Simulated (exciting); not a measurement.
## Electronic structure of Ni in real space

Input file:

```
<input>
  <title>Ni</title>
  <structure speciespath="./" tshift="false">
    <crystal scale="1">
      <basevect>0.000000000000 3.283536964933 3.283536964933</basevect>
      <basevect>3.283536964933 0.000000000000 3.283536964933</basevect>
      <basevect>3.283536964933 3.283536964933 0.000000000000</basevect>
    </crystal>
    <species speciesfile="Ni.xml" rmt="2">
      <atom coord="0.000000000000 0.000000000000 0.000000000000" bfcmt="0 0 -8"/>
    </species>
  </structure>
  <groundstate do="fromscratch" ngridk="13 13 13" rgkmax="9" gmaxvr="14" lmaxapw="10" lmaxmat="10" lmaxvr="8" stype="Fermi Dirac" swidth="0.00183747" nempty="20" ValenceRelativity="iora*" epsengy="1e-05" epspot="1e-05" maxscl="90" outputlevel="normal">
    <libxc exchange="XC_GGA_X_B88" correlation="XC_GGA_C_LYP"/>
    <spin reducebf="0.5"/>
  </groundstate>
  <properties>
    <bandstructure>
      <plot1d>
        <path steps="80">
          <point coord="0 0 0" label="G"/>
          <point coord="0.5 0 0.5" label="X"/>
          <point coord="0.5 0.25 0.75" label="W"/>
          <point coord="0.375 0.375 0.75" label="K"/>
          <point coord="0 0 0" label="G"/>
          <point coord="0.5 0.5 0.5" label="L"/>
          <point coord="0.625 0.25 0.625" label="U"/>
          <point coord="0.5 0.25 0.75" label="W"/>
          <point coord="0.5 0.5 0.5" label="L"/>
          <point coord="0.375 0.375 0.75" label="K" breakafter="true"/>
          <point coord="0.625 0.25 0.625" label="U"/>
          <point coord="0.5 0 0.5" label="X"/>
        </path>
      </plot1d>
    </bandstructure>
    <chargedensityplot>
      <plot3d>
        <box grid="13 13 13">
          <origin coord="0 0 0"/>
          <point coord="1 0 0"/>
          <point coord="0 1 0"/>
          <point coord="0 0 1"/>
        </box>
      </plot3d>
    </chargedensityplot>
    <elfplot>
      <plot3d>
        <box grid="13 13 13">
          <origin coord="0 0 0"/>
          <point coord="1 0 0"/>
          <point coord="0 1 0"/>
          <point coord="0 0 1"/>
        </box>
      </plot3d>
    </elfplot>
    <exccplot>
      <plot3d>
        <box grid="13 13 13">
          <origin coord="0 0 0"/>
          <point coord="1 0 0"/>
          <point coord="0 1 0"/>
          <point coord="0 0 1"/>
        </box>
      </plot3d>
    </exccplot>
  </properties>
</input>
```

Command:

```sh
OMP_NUM_THREADS=1 exciting_smp
```

Below, planes, directions and counts refer to the conventional cell (a = 3.48 Å, b = 3.48 Å, c = 3.48 Å, α = 90.00°, β = 90.00°, γ = 90.00°).

Space group Fm-3m; a structure from a database of computed crystals, not necessarily the ambient phase; spin-polarised.

The calculation used exciting sodium, Kohn-Sham DFT of a periodic cell, BLYP, all-electron LAPW+lo, shipped species files.

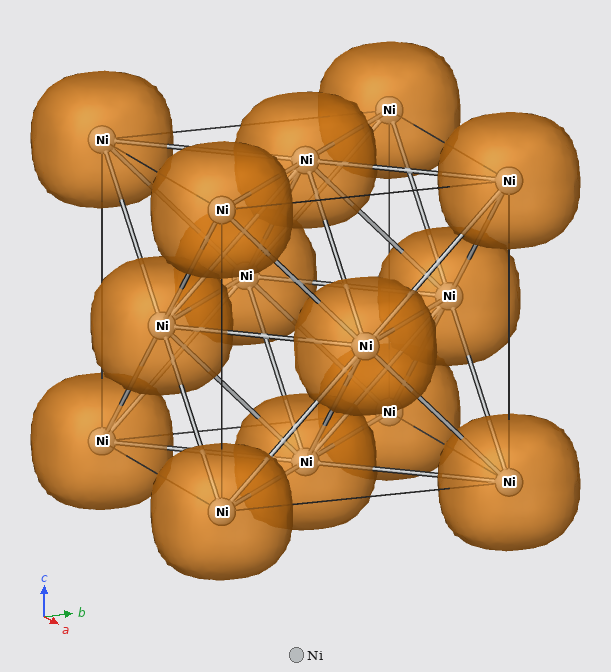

Figure 1. Isosurfaces of the spin density (up minus down) at +0.04 (orange) and −0.04 e/Å³ (purple), seen slightly off an axis. Sticks mark near contacts.

### Which atoms carry the moments, and with what signs?

The spin density sits on Ni: +0.7 μB (×4) in one cell of 4 atoms: parallel moments, as they must be, since the calculation's own cell holds one magnetic site. The cell of the calculation (1 atoms) carries 0.6 μB of net spin moment.

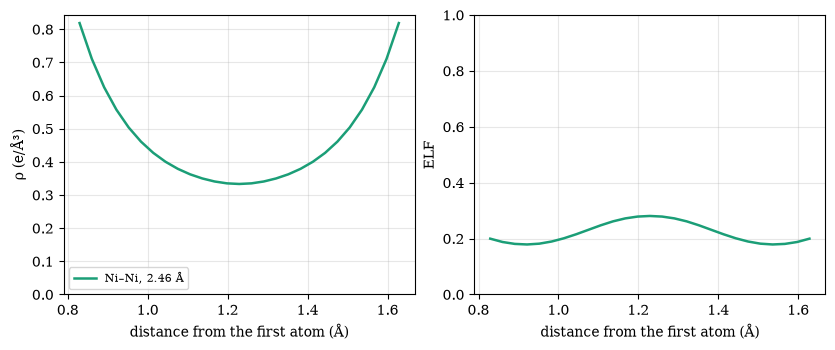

Figure 2. Electron density and electron localisation function along straight lines between neighbouring atoms. The curves leave out the atomic cores.

### What can be read from the curves?

Ni–Ni (2.46 Å): ρ is about 0.33 e/Å³ halfway; the ELF is about 0.30 at the midpoint (no shared electron pair shows on this line).

The BLYP band structure behind this took 1.9 min on one thread of Arm Neoverse V2. The host was shared, so the time is rough.
